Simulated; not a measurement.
# PbF2 (Fm-3m): the host for defect calculations, part 2 of 3

Before any defect goes in: PbF2 (Fm-3m) at rest, and how it screens a charge.

Plane-wave PAW DFT, PBE; relaxation of the host's cell and atoms; PAW set soft_1 (the session's first sound run).

So far, mean electronic dielectric tensor: step 3 (dielectric tensors of the host) 3.35.

## (4) Defect free supercell relaxed in its symmetry

This step: plane-wave PAW DFT, PBE; relaxation of the defect-free supercell in its symmetry; PAW set soft_1.

System of this step: PbF2 (Fm-3m). It takes space group Fm-3m (No. 225, cubic). Conventional cell: a = 6.000 Å, b = 6.000 Å, c = 6.000 Å, α = 90.00°, β = 90.00°, γ = 90.00°. Nearest to Pb lie 8 F at 2.60 Å. Nearest to F lie 4 Pb at 2.60 Å. Farther neighbours and most contacts between anions are not listed.

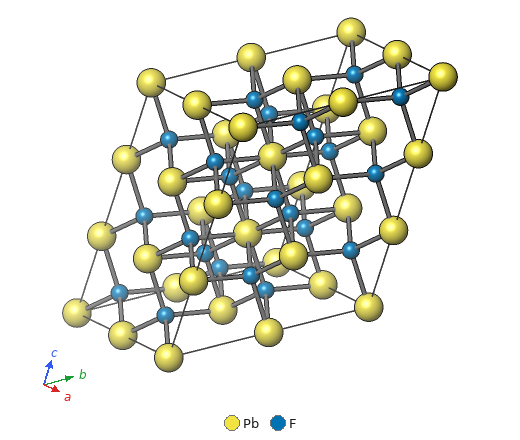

The cell of this step (lead yellow, fluorine blue). Some periodic images of atoms are drawn too.

pristine.symmetric/input.yaml reads:

```yaml
crystal:
  lattice:
    - [0.0, 6.0003329297, 6.0003329297]
    - [6.0003329297, 0.0, 6.0003329297]
    - [9.0004993945, 9.0004993945, 0.0]
  atoms:
    - { symbol: Pb, position: [0.0, 0.0, 0.0] }
    - { symbol: F, position: [0.375, 0.375, 0.25] }
    - { symbol: F, position: [0.125, 0.125, 0.0833333333] }
    - { symbol: Pb, position: [0.0, 0.0, 0.3333333333] }
    - { symbol: F, position: [0.375, 0.375, 0.5833333333] }
    - { symbol: F, position: [0.125, 0.125, 0.4166666667] }
    - { symbol: Pb, position: [0.0, 0.0, 0.6666666667] }
    - { symbol: F, position: [0.375, 0.375, 0.9166666667] }
    - { symbol: F, position: [0.125, 0.125, 0.75] }
    - { symbol: Pb, position: [0.0, 0.5, 0.0] }
    - { symbol: F, position: [0.375, 0.875, 0.25] }
    - { symbol: F, position: [0.125, 0.625, 0.0833333333] }
    - { symbol: Pb, position: [0.0, 0.5, 0.3333333333] }
    - { symbol: F, position: [0.375, 0.875, 0.5833333333] }
    - { symbol: F, position: [0.125, 0.625, 0.4166666667] }
    - { symbol: Pb, position: [0.0, 0.5, 0.6666666667] }
    - { symbol: F, position: [0.375, 0.875, 0.9166666667] }
    - { symbol: F, position: [0.125, 0.625, 0.75] }
    - { symbol: Pb, position: [0.5, 0.0, 0.0] }
    - { symbol: F, position: [0.875, 0.375, 0.25] }
    - { symbol: F, position: [0.625, 0.125, 0.0833333333] }
    - { symbol: Pb, position: [0.5, 0.0, 0.3333333333] }
    - { symbol: F, position: [0.875, 0.375, 0.5833333333] }
    - { symbol: F, position: [0.625, 0.125, 0.4166666667] }
    - { symbol: Pb, position: [0.5, 0.0, 0.6666666667] }
    - { symbol: F, position: [0.875, 0.375, 0.9166666667] }
    - { symbol: F, position: [0.625, 0.125, 0.75] }
    - { symbol: Pb, position: [0.5, 0.5, 0.0] }
    - { symbol: F, position: [0.875, 0.875, 0.25] }
    - { symbol: F, position: [0.625, 0.625, 0.0833333333] }
    - { symbol: Pb, position: [0.5, 0.5, 0.3333333333] }
    - { symbol: F, position: [0.875, 0.875, 0.5833333333] }
    - { symbol: F, position: [0.625, 0.625, 0.4166666667] }
    - { symbol: Pb, position: [0.5, 0.5, 0.6666666667] }
    - { symbol: F, position: [0.875, 0.875, 0.9166666667] }
    - { symbol: F, position: [0.625, 0.625, 0.75] }
basis:
  ecutwfc: 420
  xc_grid: 2
hamiltonian:
  xc: pbe
  pseudopotentials: { kind: paw, paw: { folder: soft_1 } }
kpoints:
  mp_grid: { grid: [1, 1, 1] }
scf:
  occupations: { method: fermi_dirac, width: 0.01 }
  max_iter: 100
  lower_state_search: "off"
output:
  forces: true
relax:
  f_tol: 0.015
  max_steps: 60
  escape_saddle: false
checkpoint:
  write: "../pristine.symmetric.run"
  compress: false
  write_wavefunctions: false
  write_every: 100000
```

On the command line:

```bash
$ dft run input.yaml --threads 4 --pin off --max-ram 17899MiB --backend cpu --events-out ev --progress --plain --runs-dir out
```

Numbers of over 12 decimals in the logs are rounded to 6 here.

What it wrote:

```text
[...]
Crystal: 36 atoms, lattice volume = 648.108 Å³
Basis set: ecut = 420 eV, 12657 PW (Γ), exchange–correlation on 120×120×180 points (8 copies of the dense FFT grid, shifted against one another)
Bands: 204, of which v1, the nominal top of the filled ones, is band 168 counted from 1 (167 counted from 0)
Symmetry: 48 space group operations
[...]
k-points: 1
[...]
SCF iter   1: F=—  HF=-162333.263914 eV  |F-HF|=—  |Δ(HF+E_count)|=         —  Δρ=7.26e-2  dr2=2.80e1  ethr=3.10e-3  ⟨swp⟩=7.0  Hψ=764  notcnv=0
[...]
SCF iter   8: F=-162325.285526 eV  HF=-162325.285523 eV  |F-HF|=2.41e-6  |Δ(HF+E_count)|=   5.94e-5  Δρ=5.93e-6  dr2=2.40e-7  ethr=1.67e-9  ⟨swp⟩=5.0  Hψ=710  notcnv=0
SCF 1 converged in 8 iterations: F = -162325.285526 eV  dr2 = 2.40e-7
[...]
relax step   1: F+E_penalty+E_count = -162325.28552552 eV  Δ(F+E_penalty+E_count) = +0.000e0 eV  max|allowed force component| = 4.344e-2 eV/Å  Δτ_max = 0.0000 Å  (8 SCF iters, dr2 threshold 5.63e-6 eV, accepted)
[...]
relax step   2: F+E_penalty+E_count = -162325.29314476 eV  Δ(F+E_penalty+E_count) = -7.619e-3 eV  max|allowed force component| = 3.132e-2 eV/Å  Δτ_max = 0.0302 Å  (7 SCF iters, accepted)
SCF iter   1: F=—  HF=-162325.301779 eV  |F-HF|=—  |Δ(HF+E_count)|=         —  Δρ=1.01e-3  dr2=2.13e-3  ethr=6.42e-6  ⟨swp⟩=6.0  Hψ=435  notcnv=0  defer=29
[...]
SCF iter   6: F=-162325.300992 eV  HF=-162325.300992 eV  |F-HF|=2.60e-8  |Δ(HF+E_count)|=   5.81e-7  Δρ=1.42e-6  dr2=1.16e-8  ethr=2.98e-11  ⟨swp⟩=4.0  Hψ=601  notcnv=0
SCF 3 converged in 6 iterations: F = -162325.300992 eV  dr2 = 1.16e-8
relax step   3: F+E_penalty+E_count = -162325.30099166 eV  Δ(F+E_penalty+E_count) = -7.847e-3 eV  max|allowed force component| = 6.442e-4 eV/Å  Δτ_max = 0.0122 Å  (6 SCF iters, accepted)
SCF converged after 6 iterations
Free energy (F): -162325.300992 eV
[...]
Internal energy: -162325.300992 eV  (E = F + TS)
E sigma→0 (E₀):  -162325.300992 eV
Fermi energy:    6.782375 eV
[...]
--- Forces (eV/Å), atoms counted from 1 ---
  atom   1  Pb    -0.00000000    -0.00000000    -0.00000000
  atom   2  F      0.00064423     0.00064423    -0.00063527
  atom   3  F     -0.00064423    -0.00064423     0.00063527
  atom   4  Pb    -0.00000000     0.00000000    -0.00000000
  atom   5  F      0.00064423     0.00064423    -0.00063527
  atom   6  F     -0.00064423    -0.00064423     0.00063527
  atom   7  Pb    -0.00000000    -0.00000000    -0.00000000
  atom   8  F      0.00064423     0.00064423    -0.00063527
  atom   9  F     -0.00064423    -0.00064423     0.00063527
  atom  10  Pb    -0.00000000    -0.00000000    -0.00000000
  atom  11  F      0.00064423     0.00064423    -0.00063527
  atom  12  F     -0.00064423    -0.00064423     0.00063527
  atom  13  Pb    -0.00000000    -0.00000000    -0.00000000
  atom  14  F      0.00064423     0.00064423    -0.00063527
  atom  15  F     -0.00064423    -0.00064423     0.00063527
  atom  16  Pb    -0.00000000     0.00000000    -0.00000000
  atom  17  F      0.00064423     0.00064423    -0.00063527
  atom  18  F     -0.00064423    -0.00064423     0.00063527
  atom  19  Pb    -0.00000000     0.00000000     0.00000000
  atom  20  F      0.00064423     0.00064423    -0.00063527
  atom  21  F     -0.00064423    -0.00064423     0.00063527
  atom  22  Pb    -0.00000000    -0.00000000     0.00000000
  atom  23  F      0.00064423     0.00064423    -0.00063527
  atom  24  F     -0.00064423    -0.00064423     0.00063527
  atom  25  Pb    -0.00000000    -0.00000000     0.00000000
  atom  26  F      0.00064423     0.00064423    -0.00063527
  atom  27  F     -0.00064423    -0.00064423     0.00063527
  atom  28  Pb    -0.00000000     0.00000000    -0.00000000
  atom  29  F      0.00064423     0.00064423    -0.00063527
  atom  30  F     -0.00064423    -0.00064423     0.00063527
  atom  31  Pb    -0.00000000     0.00000000    -0.00000000
  atom  32  F      0.00064423     0.00064423    -0.00063527
  atom  33  F     -0.00064423    -0.00064423     0.00063527
  atom  34  Pb    -0.00000000     0.00000000     0.00000000
  atom  35  F      0.00064423     0.00064423    -0.00063527
  atom  36  F     -0.00064423    -0.00064423     0.00063527
  max |Σ_I F_I| component: 1.19e-18 eV/Å
--- Relaxed structure (3 steps of the walk, 3 accepted, 0 SCFs on fresh bases) ---
  F+E_penalty+E_count = -162325.30099166 eV   max|allowed force component| = 6.442e-4 eV/Å
  atoms:
    - { symbol: Pb, position: [3.8748038695202513e-19, 0, -4.296414653274304e-19] }
    - { symbol: F, position: [0.375909, 0.375909, 0.248267] }
    - { symbol: F, position: [0.124091, 0.124091, 0.085066] }
    - { symbol: Pb, position: [2.0679005106766102e-19, 2.0679005106766102e-19, 0.333333] }
    - { symbol: F, position: [0.375909, 0.375909, 0.581600] }
    - { symbol: F, position: [0.124091, 0.124091, 0.418400] }
    - { symbol: Pb, position: [2.0679005106766097e-19, 2.0679005106766097e-19, 0.666667] }
    - { symbol: F, position: [0.375909, 0.375909, 0.914934] }
    - { symbol: F, position: [0.124091, 0.124091, 0.751733] }
    - { symbol: Pb, position: [0.0, 0.500000, 0.0] }
    - { symbol: F, position: [0.375909, 0.875909, 0.248267] }
    - { symbol: F, position: [0.124091, 0.624091, 0.085066] }
    - { symbol: Pb, position: [-2.7755575615628914e-17, 0.5, 0.333333] }
    - { symbol: F, position: [0.375909, 0.875909, 0.581600] }
    - { symbol: F, position: [0.124091, 0.624091, 0.418400] }
    - { symbol: Pb, position: [-2.7755575615628914e-17, 0.5, 0.666667] }
    - { symbol: F, position: [0.375909, 0.875909, 0.914934] }
    - { symbol: F, position: [0.124091, 0.624091, 0.751733] }
    - { symbol: Pb, position: [0.500000, 0.0, 0.0] }
    - { symbol: F, position: [0.875909, 0.375909, 0.248267] }
    - { symbol: F, position: [0.624091, 0.124091, 0.085066] }
    - { symbol: Pb, position: [0.5, -2.7755575615628914e-17, 0.333333] }
    - { symbol: F, position: [0.875909, 0.375909, 0.581600] }
    - { symbol: F, position: [0.624091, 0.124091, 0.418400] }
    - { symbol: Pb, position: [0.5, -2.7755575615628914e-17, 0.666667] }
    - { symbol: F, position: [0.875909, 0.375909, 0.914934] }
    - { symbol: F, position: [0.624091, 0.124091, 0.751733] }
    - { symbol: Pb, position: [0.500000, 0.500000, 0.0] }
    - { symbol: F, position: [0.875909, 0.875909, 0.248267] }
    - { symbol: F, position: [0.624091, 0.624091, 0.085066] }
    - { symbol: Pb, position: [0.500000, 0.500000, 0.333333] }
    - { symbol: F, position: [0.875909, 0.875909, 0.581600] }
    - { symbol: F, position: [0.624091, 0.624091, 0.418400] }
    - { symbol: Pb, position: [0.500000, 0.500000, 0.666667] }
    - { symbol: F, position: [0.875909, 0.875909, 0.914934] }
    - { symbol: F, position: [0.624091, 0.624091, 0.751733] }
```

Wall time 5.5 s (4 threads of Arm Neoverse V2, shared host); peak memory 0.76 GiB.

Step by step:

| step | energy less that of the first step (eV) | largest force component (eV/Å) |
| --- | --- | --- |
| 1 | 0.0000 | 0.0434 |
| 2 | -0.0076 | 0.0313 |
| 3 | -0.0155 | 0.0006 |

Forces are held to the 48 operations that the run works with; a distortion that breaks them can't arise in this run.

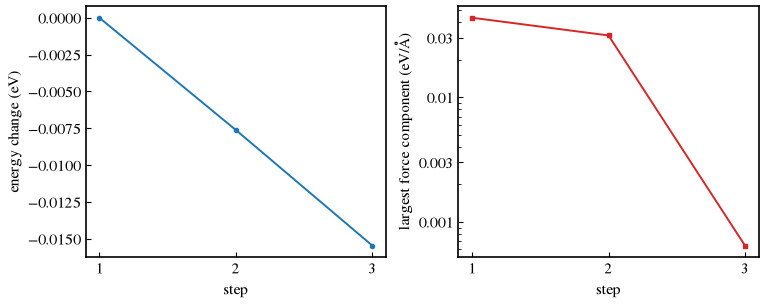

Energy and largest force along the relaxation.

The atoms that moved most (Å):

| atom | dx | dy | dz | length |
| --- | --- | --- | --- | --- |
| F32 | -0.010 | -0.010 | 0.011 | 0.018 |
| F35 | -0.010 | -0.010 | 0.011 | 0.018 |
| F26 | -0.010 | -0.010 | 0.011 | 0.018 |
| F17 | -0.010 | -0.010 | 0.011 | 0.018 |
| F5 | -0.010 | -0.010 | 0.011 | 0.018 |
| F8 | -0.010 | -0.010 | 0.011 | 0.018 |
| F23 | -0.010 | -0.010 | 0.011 | 0.018 |
| F14 | -0.010 | -0.010 | 0.011 | 0.018 |

The relaxed structure:

```xyz
36
Lattice="0.0000 6.0003 6.0003 6.0003 0.0000 6.0003 9.0005 9.0005 0.0000" Properties=species:S:1:pos:R:3 pbc="T T T"
Pb    0.0000    0.0000    0.0000
F     4.4901    4.4901    4.5112
F     1.5102    1.5102    1.4892
Pb    3.0002    3.0002    0.0000
F     7.4903    7.4903    4.5112
F     4.5104    4.5104    1.4892
Pb    6.0003    6.0003    0.0000
F    10.4904   10.4904    4.5112
F     7.5106    7.5106    1.4892
Pb    3.0002    0.0000    3.0002
F     7.4903    4.4901    7.5113
F     4.5104    1.5102    4.4893
Pb    6.0003    3.0002    3.0002
F    10.4904    7.4903    7.5113
F     7.5106    4.5104    4.4893
Pb    9.0005    6.0003    3.0002
F    13.4906   10.4904    7.5113
F    10.5107    7.5106    4.4893
Pb    0.0000    3.0002    3.0002
F     4.4901    7.4903    7.5113
F     1.5102    4.5104    4.4893
Pb    3.0002    6.0003    3.0002
F     7.4903   10.4904    7.5113
F     4.5104    7.5106    4.4893
Pb    6.0003    9.0005    3.0002
F    10.4904   13.4906    7.5113
F     7.5106   10.5107    4.4893
Pb    3.0002    3.0002    6.0003
F     7.4903    7.4903   10.5115
F     4.5104    4.5104    7.4895
Pb    6.0003    6.0003    6.0003
F    10.4904   10.4904   10.5115
F     7.5106    7.5106    7.4895
Pb    9.0005    9.0005    6.0003
F    13.4906   13.4906   10.5115
F    10.5107   10.5107    7.4895
```

The relaxation ends 0.4 meV an atom lower, with a largest force component of 6.4e-4 eV/Å.

[end of part 2 of 3]

[Logs are printed without paths, hosts, clocks, repeated set-up lines and the standing remarks that a program may print on its own settings, such as how far it seeks lower states.]

[Hosts, paths, dates, database ids (printed as entryN), source tags and the programs' standing remarks are cut or masked in the printed files.]

[Runs of the host that timed out are not shown.]

[For some hosts the program warned that the k-mesh of the response run may be too coarse for force constants and the static dielectric constant; such warnings are not always shown.]
